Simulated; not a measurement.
Single-point calculation, with input and output: PtSe2

System: PtSe2 (slab, 6 atoms in the cell).
Method: DFT, PBE, dispersion d3bj, plane waves, PAW, PAW set soft_1, no spin polarisation.

The structure derives from an entry of the Crystallography Open Database. Figures and captions count atoms from 1; the log counts them from 0 in places.

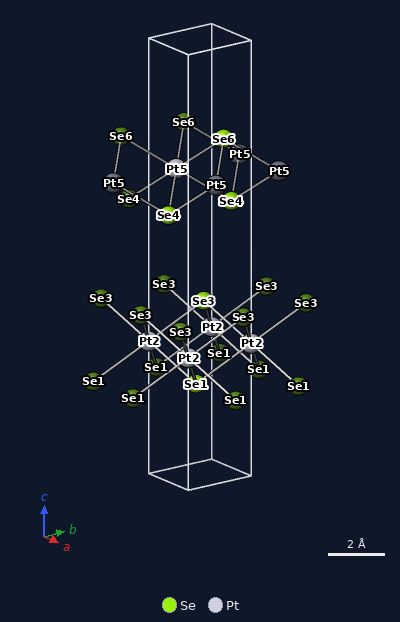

Fig. 1: The structure as given in the input (ball-and-stick view of the cell of the calculation, with the vacuum cut short, seen slightly off an axis; neighbours outside the cell are drawn fainter; atoms are numbered from 1 in the order of the input). An atom can appear more than once, as a periodic image.

**Results in brief**

| quantity | value |
| --- | --- |
| outcome | converged |
| electrons treated | 100 |
| free energy | −46930.1655 eV |
| Fermi energy | 2.951 eV |
| gap on the k-point mesh | 0.96 eV |
| largest force (length of the vector) | 0.067 eV/Å |
| hardware | 1 thread of Arm Neoverse V2, 24 GiB of memory available, shared host |
| wall time | 49 s |
| peak memory | 0.58 GiB |

**Notes**

Settings chosen away from the usual ones: basis.xc_grid set to 1; basis.ecutwfc removed. Spin–orbit coupling is left out, which matters for Pt.

**The input**
```yaml
crystal:
  lattice:
    - [3.7070357568, 0.0, 0.0]
    - [-1.8535178784, 3.2103871381, 0.0]
    - [0.0, 0.0, 22.7981619801]
  atoms:
    - { symbol: Se, position: [0.6666666667, 0.3333333333, 0.1973843332] }
    - { symbol: Pt, position: [0.0, 0.0, 0.2554828981] }
    - { symbol: Se, position: [0.3333333333, 0.6666666667, 0.3135814631] }
    - { symbol: Se, position: [0.5, 1.0, 0.4697344022] }
    - { symbol: Pt, position: [1.1666666667, 1.3333333333, 0.5278329672] }
    - { symbol: Se, position: [0.8333333333, 0.6666666667, 0.5859315322] }
basis:
  xc_grid: 1
kpoints:
  mp_grid: { grid: [9, 9, 1] }
hamiltonian:
  xc: pbe
  pseudopotentials: { kind: paw, paw: { folder: soft_1 } }
  dispersion: d3bj
scf:
  occupations: { method: gaussian, width: 0.05 }
output:
  forces: true
  eigenvalues: true
efield:
  axis: 3
  dipole_correction: true
  ramp_width: 0.04
```

Launched with:
```bash
dft run input.yaml --threads 1 --pin off --max-ram 3072MiB --backend cpu --events-out ev --progress --plain --runs-dir out
```

**Output**
```
Engine: dft, aarch64-unknown-linux-gnu
Pseudopotentials: kind: paw
Pseudopotential: Se, paw, valence charge 16, recommended cutoff 420 eV (normal), [file]
Pseudopotential: Pt, paw, valence charge 18, recommended cutoff 420 eV (normal), [file]
Functional definition: PBE
  parameter kappa = 0.804
  parameter beta = 0.06672455060314922
  exchange = pbe_x(kappa = kappa, mu = beta*pi^2/3)
  correlation = pbe_c(beta = beta)
Crystal: 6 atoms, lattice volume = 271.321 Å³
Basis set: ecut = 420 eV, 5357 PW (Γ)
Bands: 60, of which v1, the nominal top of the filled ones, is band 50 counted from 1 (49 counted from 0)
Symmetry: 2 space group operations
Space group: Cm (ITA 8), of the structure as read, at distance tolerance 6.5e-5 Å
k-points: 25 of 81 (time reversal used)
Non-local potential: Se, projectors of the file, l = 0: 2, l = 1: 2, l = 2: 3, l = 3: 1
Non-local potential: Pt, projectors of the file, l = 0: 3, l = 1: 2, l = 2: 2, l = 3: 1
PAW form: soft (Blöchl's): semilocal exchange-correlation on the pseudo side does not see the compensation charge
PAW one-centre angular grid: Se, 590 points (default); XC on 64 Gauss nodes
PAW one-centre angular grid: Pt, 590 points (default); XC on 64 Gauss nodes
Initial density: superposition of atomic densities (neutral atoms: chi_scale 0, normalization atom)
Initial wavefunctions: pseudopotential atomic-orbital guess
Functional: x = pbe(κ = 0.804, μ = 0.2195149727645171), c = pbe(β = 0.06672455060314922)
SCF iter   1: F=—  HF=-46931.758789 eV  |F-HF|=—  |Δ(HF+E_count)|=         —  Δρ=5.44e-2  dr2=8.80e0  ethr=3.10e-3  p=-0.000 e·Å  D=-7.79e-6 V/Å  ΔV_dip=0.00 eV  dr2_dipole=5.09e-6  V_vac-E_F(+/−)=4.79/4.79 eV  ⟨swp⟩=7.3  Hψ=5829  notcnv=0  defer=5
efield: sawtooth ramp at fractional position 0.8717 (placed from the atoms, in the widest stretch of the axis that holds none; the zero of the levels goes with the place), width 0.0400; the density the first Hamiltonian is built on has a dipole p = -0.000 e·Å; the dipole correction subtracts the counter field D = -7.79e-6 V/Å, which shifts the + side's vacuum level by +0.00 eV against the − side's; the planar-averaged density in the ramp window peaks in size at 1.4e-5 e/Å³
preconditioner: auto → Resta (q_TF=auto, 2.310 Å⁻¹)  ε∞=3.5  [insulator: Δε(μ)=1.264 eV  Ē_g=9.426 eV  σ=0.050 eV  W_gap=1.00  n_scr=70 (ndim 8)  ℏωp=15.0 eV  f_vac=0.500  D(μ)=0.00/eV (n_scr^D=0)  ε∞_Penn≈3.5  vacuum switching on, ρ_ref=6.4e-3 e/Å³]
SCF iter   2: F=—  HF=-46930.560004 eV  |F-HF|=—  |Δ(HF+E_count)|=    1.20e0  Δρ=2.21e-2  dr2=2.25e0  ethr=3.10e-3  p=0.001 e·Å  D=3.89e-4 V/Å  ΔV_dip=-0.01 eV  dr2_dipole=9.55e-6  V_vac-E_F(+/−)=5.45/5.46 eV  ⟨swp⟩=3.0  Hψ=3132  notcnv=0  defer=150
SCF iter   3: F=—  HF=-46930.183118 eV  |F-HF|=—  |Δ(HF+E_count)|=   3.77e-1  Δρ=1.16e-2  dr2=1.72e-1  ethr=2.25e-3  p=0.000 e·Å  D=6.72e-5 V/Å  ΔV_dip=-0.00 eV  dr2_dipole=5.72e-6  V_vac-E_F(+/−)=5.18/5.18 eV  ⟨swp⟩=2.0  Hψ=1998  notcnv=0  defer=150
SCF iter   4: F=—  HF=-46930.165916 eV  |F-HF|=—  |Δ(HF+E_count)|=   1.72e-2  Δρ=1.19e-3  dr2=1.43e-2  ethr=1.72e-4  p=0.003 e·Å  D=1.71e-3 V/Å  ΔV_dip=-0.04 eV  dr2_dipole=3.53e-4  V_vac-E_F(+/−)=4.94/4.98 eV  ⟨swp⟩=2.0  Hψ=1985  notcnv=0  defer=150
SCF iter   5: F=—  HF=-46930.165868 eV  |F-HF|=—  |Δ(HF+E_count)|=   4.77e-5  Δρ=8.99e-4  dr2=1.48e-2  ethr=1.43e-5  p=-0.002 e·Å  D=-1.33e-3 V/Å  ΔV_dip=0.03 eV  dr2_dipole=5.70e-4  V_vac-E_F(+/−)=4.92/4.89 eV  ⟨swp⟩=2.0  Hψ=2474  notcnv=0  defer=150
SCF iter   6: F=—  HF=-46930.165183 eV  |F-HF|=—  |Δ(HF+E_count)|=   6.86e-4  Δρ=3.87e-4  dr2=8.44e-4  ethr=1.43e-5  p=0.000 e·Å  D=3.05e-4 V/Å  ΔV_dip=-0.01 eV  dr2_dipole=1.16e-6  V_vac-E_F(+/−)=4.93/4.93 eV  ⟨swp⟩=2.0  Hψ=1420  notcnv=0  defer=150
SCF iter   7: F=—  HF=-46930.165453 eV  |F-HF|=—  |Δ(HF+E_count)|=   2.70e-4  Δρ=1.70e-4  dr2=2.97e-4  ethr=8.44e-7  p=-0.001 e·Å  D=-4.31e-4 V/Å  ΔV_dip=0.01 eV  dr2_dipole=1.21e-4  V_vac-E_F(+/−)=4.93/4.92 eV  ⟨swp⟩=2.0  Hψ=1874  notcnv=0  defer=150
SCF iter   8: F=—  HF=-46930.165498 eV  |F-HF|=—  |Δ(HF+E_count)|=   4.59e-5  Δρ=1.11e-4  dr2=1.92e-4  ethr=2.97e-7  p=0.001 e·Å  D=9.42e-4 V/Å  ΔV_dip=-0.02 eV  dr2_dipole=6.66e-5  V_vac-E_F(+/−)=4.91/4.93 eV  ⟨swp⟩=2.0  Hψ=1676  notcnv=0  defer=150
SCF iter   9: F=—  HF=-46930.165486 eV  |F-HF|=—  |Δ(HF+E_count)|=   1.25e-5  Δρ=5.12e-5  dr2=2.37e-5  ethr=1.92e-7  p=0.001 e·Å  D=5.21e-4 V/Å  ΔV_dip=-0.01 eV  dr2_dipole=5.37e-6  V_vac-E_F(+/−)=4.91/4.93 eV  ⟨swp⟩=1.8  Hψ=1409  notcnv=0  defer=150
SCF iter  10: F=—  HF=-46930.165545 eV  |F-HF|=—  |Δ(HF+E_count)|=   5.94e-5  Δρ=1.64e-5  dr2=1.40e-6  ethr=2.37e-8  p=0.001 e·Å  D=3.84e-4 V/Å  ΔV_dip=-0.01 eV  dr2_dipole=1.04e-7  V_vac-E_F(+/−)=4.91/4.92 eV  ⟨swp⟩=2.0  Hψ=1901  notcnv=0  defer=150
SCF iter  11: F=—  HF=-46930.165546 eV  |F-HF|=—  |Δ(HF+E_count)|=   3.36e-7  Δρ=9.80e-6  dr2=4.42e-7  ethr=1.40e-9  p=0.001 e·Å  D=3.63e-4 V/Å  ΔV_dip=-0.01 eV  dr2_dipole=3.26e-10  V_vac-E_F(+/−)=4.91/4.92 eV  ⟨swp⟩=2.0  Hψ=1878  notcnv=0  defer=150
SCF iter  12: F=-46930.165546 eV  HF=-46930.165546 eV  |F-HF|=1.83e-8  |Δ(HF+E_count)|=   3.16e-8  Δρ=1.87e-6  dr2=1.53e-8  ethr=1.00e-10  p=0.001 e·Å  D=3.62e-4 V/Å  ΔV_dip=-0.01 eV  dr2_dipole=1.31e-9  V_vac-E_F(+/−)=4.91/4.92 eV  ⟨swp⟩=12.8  Hψ=7434  notcnv=0
SCF 1 converged in 12 iterations: F = -46930.165546 eV  dr2 = 1.53e-8
  greatest PAW one-centre occupation: 1.000 electrons in one spin orbital (limit 2), on the Pt atom at site 1 (counted from 0), in its partial waves of l = 0
```

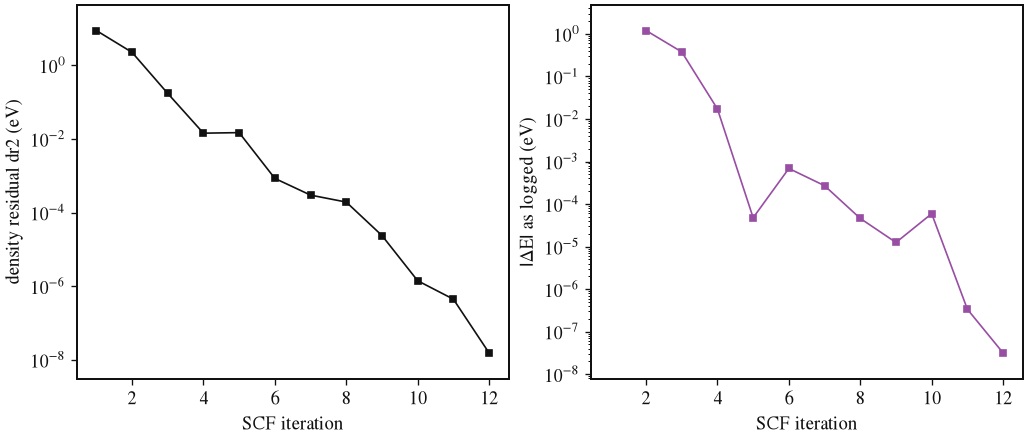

Fig. 2: Convergence of the self-consistent field: density residual dr2 and size of the energy change against the SCF iteration. The residual falls almost steadily, with no more than small rises.

```
SCF converged after 12 iterations
Free energy (F): -46930.165546 eV
Harris-Foulkes:  -46930.165546 eV  (|F-HF|=1.83e-8)
Internal energy: -46930.165546 eV  (E = F + TS)
E sigma→0 (E₀):  -46930.165546 eV
Fermi energy:    2.950784 eV
Dipole field:    D = 0.000320 V/Å  (p = 0.000480 e·Å, saw-weighted, corrected)
Work function:   Φ+ = 4.9147 eV   Φ− = 4.9220 eV
Levels:          The Fermi level and band energies are counted from a zero that moves with the ramp; work functions are not
--- Per-component energies (eV) ---
  E_band       = -2908.242227
  E_kinetic    = 1633.179189
  E_local      = -88892.825196  (includes V_loc(G=0)·N_el)
  E_nonlocal   = -1008.935177
  E_hartree    = 43826.883542
  E_xc         = -804.433007
  E_vxc        = -903.399812  (∫ρ·V_xc dr)
  E_paw        = -27488.931557  (= ΣΔE_a)
  E_vpaw       = -1390.036348  (= ΣTr[D̂ρ^β])
  E_aug_tail   = 0.000787  (compensation charges beyond the density's cutoff)
  E_efield     = 0.000000  (sawtooth field / dipole correction)
  E_vefield    = 0.000000  (∫n·V_field dr)
  E_ewald      = 25806.949468
  E_disp       = -2.053594  (pairwise vdW)
  E_smearing   = -0.000000  (= −TS)
  E_closure    = -0.000000  (closes the sum)
  Σ components = -46930.165546   (vs F -46930.165546, Δ=0.00e0)
--- Forces (eV/Å), atoms counted from 1 ---
  atom   1  Se     0.00000000    -0.02141343    -0.00460287
  atom   2  Pt     0.00000000     0.02506131     0.06175992
  atom   3  Se     0.00000000    -0.04840342     0.03826062
  atom   4  Se     0.00000000     0.04435243    -0.04199940
  atom   5  Pt     0.00000000    -0.01284844    -0.05723133
  atom   6  Se     0.00000000     0.01324488     0.00302617
  max |Σ_I F_I| component: 7.87e-4 eV/Å
--- Band table (eV; the first three rows and the last of 25) ---
  k-point 0: bands = ["-96.3238", "-96.3174", "-50.4736", "-50.4717", "-50.4673", "-50.4649", "-50.4255", "-50.4191", "-45.1842", "-45.1839", "-45.1769", "-45.1766", "-45.1697", "-45.1696", "-45.1620", "-45.1619", "-45.1555", "-45.1550", "-45.1479", "-45.1475", "-45.1440", "-45.1370", "-45.1363", "-45.1362", "-45.1293", "-45.1283", "-45.1241", "-45.1162", "-11.8677", "-11.8180", "-10.1290", "-10.0288", "-3.1125", "-2.8858", "-2.8839", "-2.8783", "-2.8763", "-2.8169", "-0.6664", "-0.6655", "-0.6596", "-0.6586", "0.6869", "0.9831", "1.2520", "2.0294", "2.1858", "2.1979", "2.2207", "2.2210", "5.1378", "5.1541", "5.1756", "5.1933", "6.7404", "7.1408", "7.6358", "7.7917", "7.8202", "8.6024"]
  k-point 1: bands = ["-96.3238", "-96.3173", "-50.4748", "-50.4721", "-50.4676", "-50.4661", "-50.4254", "-50.4190", "-45.1841", "-45.1839", "-45.1768", "-45.1765", "-45.1697", "-45.1696", "-45.1620", "-45.1620", "-45.1555", "-45.1550", "-45.1478", "-45.1475", "-45.1439", "-45.1370", "-45.1363", "-45.1362", "-45.1293", "-45.1283", "-45.1241", "-45.1162", "-11.7348", "-11.6851", "-10.1319", "-10.0383", "-3.0123", "-2.9028", "-2.8842", "-2.8062", "-2.8000", "-2.6801", "-0.8635", "-0.8554", "-0.7579", "-0.7493", "0.4280", "0.5602", "1.3753", "1.9692", "2.0689", "2.1799", "2.2207", "2.4292", "4.3494", "4.4261", "4.9453", "5.0170", "7.2067", "7.4614", "8.0712", "8.4181", "8.5233", "8.8941"]
  k-point 2: bands = ["-96.3237", "-96.3173", "-50.4778", "-50.4730", "-50.4692", "-50.4685", "-50.4252", "-50.4188", "-45.1840", "-45.1839", "-45.1769", "-45.1764", "-45.1698", "-45.1694", "-45.1620", "-45.1619", "-45.1555", "-45.1548", "-45.1479", "-45.1473", "-45.1438", "-45.1371", "-45.1362", "-45.1362", "-45.1292", "-45.1285", "-45.1240", "-45.1161", "-11.3674", "-11.3183", "-10.1425", "-10.0661", "-2.9982", "-2.8908", "-2.6262", "-2.6184", "-2.5756", "-2.3752", "-1.5725", "-1.5451", "-0.8815", "-0.8708", "-0.0189", "0.0448", "1.5304", "1.7901", "1.8806", "1.9541", "2.0021", "2.2495", "3.4492", "3.8144", "4.7177", "4.8109", "7.8527", "7.9645", "8.1233", "8.2892", "8.9889", "9.5006"]
  k-point 24: bands = ["-96.3236", "-96.3172", "-50.4798", "-50.4774", "-50.4754", "-50.4688", "-50.4249", "-50.4185", "-45.1842", "-45.1835", "-45.1767", "-45.1764", "-45.1697", "-45.1693", "-45.1621", "-45.1616", "-45.1554", "-45.1549", "-45.1478", "-45.1474", "-45.1437", "-45.1370", "-45.1363", "-45.1361", "-45.1295", "-45.1281", "-45.1238", "-45.1160", "-10.6387", "-10.5857", "-10.1737", "-10.1173", "-3.0823", "-3.0559", "-2.7365", "-2.6357", "-2.1992", "-2.1527", "-1.6382", "-1.5404", "-1.5159", "-1.3972", "0.0114", "0.0278", "0.4945", "0.5784", "0.7891", "0.9928", "1.8130", "2.0288", "3.5663", "3.8360", "4.2914", "4.5777", "8.1681", "8.3606", "8.8017", "9.2109", "9.7380", "10.5399"]
```

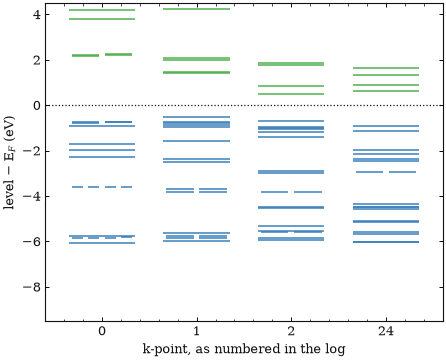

Fig. 3: Kohn–Sham levels near the Fermi level (dotted) at the few k-points that the log prints; levels within 0.02 eV of each other stand side by side. Among these points the highest filled and lowest empty levels are 1.02 eV apart; the gap on the full mesh, 0.96 eV, has an edge at a point that isn't printed.
